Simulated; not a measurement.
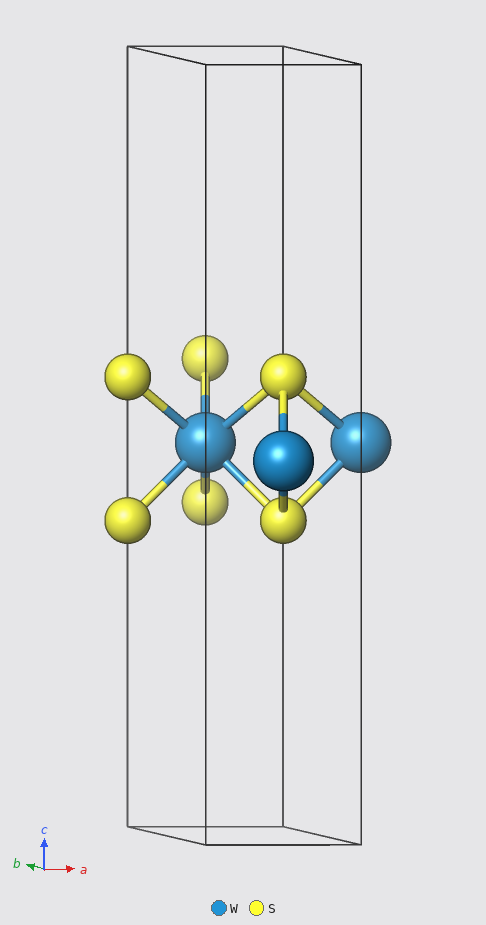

Ball-and-stick model, viewed from the side at a slight tilt. The simulation cell is outlined; an atom on or near a face, edge or corner is repeated at each equivalent position. Bonds that leave the box are completed with the atoms at their other ends.

WS₂, a = 3.26 Å, b = 3.26 Å, c = 16.53 Å, α = 90.00°, β = 90.00°, γ = 120.00°.

All computed values are from DFT PBEsol+D3(BJ), scalar-relativistic, plane waves, PAW. Settings: plane-wave cutoff 420 eV, the zone sampled with 12×12×2 points, Gaussian smearing of 0.05 eV, no spin polarisation.

Question: What is the electronic character?

Answer: A semiconductor at this level, with a gap of 1.07 eV on the k-mesh (the true edges may lie between mesh points, so the gap can be somewhat smaller).

Origin of the cell: a structure listed in the Materials Project. The cell was then strained or its atoms displaced on purpose. It was run through an electronic-structure code as a DFT input.

The PBEsol+D3(BJ) single point behind this (3 atoms in its input) needed 8.7 s of wall time on one thread of Arm Neoverse V1, with a peak memory of 0.36 GiB. The host was shared, and the program was a development build.
